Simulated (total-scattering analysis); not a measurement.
# Liquid MgO: G(r) peak by peak

The sample is liquid MgO at 4040 K, 512 atoms in a periodic box. The method: classical molecular dynamics, Morse and Coulomb pair potential with partial charges (Pedone, Malavasi, Menziani, Cormack and Segre, J. Phys. Chem. B 110, 11780 (2006)). The density is 1.79 g/cm³. All curves are averages over 5.2 ps.

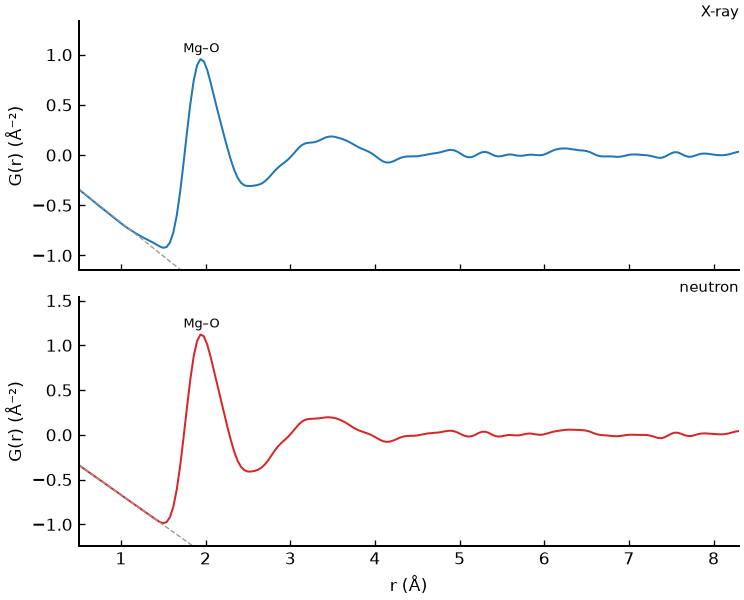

In the X-ray curve the peak at 1.95 Å comes mainly from Mg–O pairs. In the neutron curve the peak at 1.95 Å comes mainly from Mg–O pairs. X-rays bring out Mg–Mg (36 % of their weight at Q = 0, 23 % for neutrons), neutrons O–O (27 % against 16 %). Each Mg has 3.9 O neighbours up to 3.06 Å, the first minimum of that pair's own function. At small r no two atoms meet, and G(r) follows −4πρ₀r (dashed) with ρ₀ = 0.0534 atoms per Å³. Measured curves are checked by that slope. The curves include the broadening of a measurement up to Q = 30 Å⁻¹ with a Lorch window.

Unless a measurement is named, the values are calculated.

The run (LAMMPS, dynamics of 58024 steps in all, MgO, 512 atoms) took 2 min on 1 thread of Arm Neoverse V2, shared host.
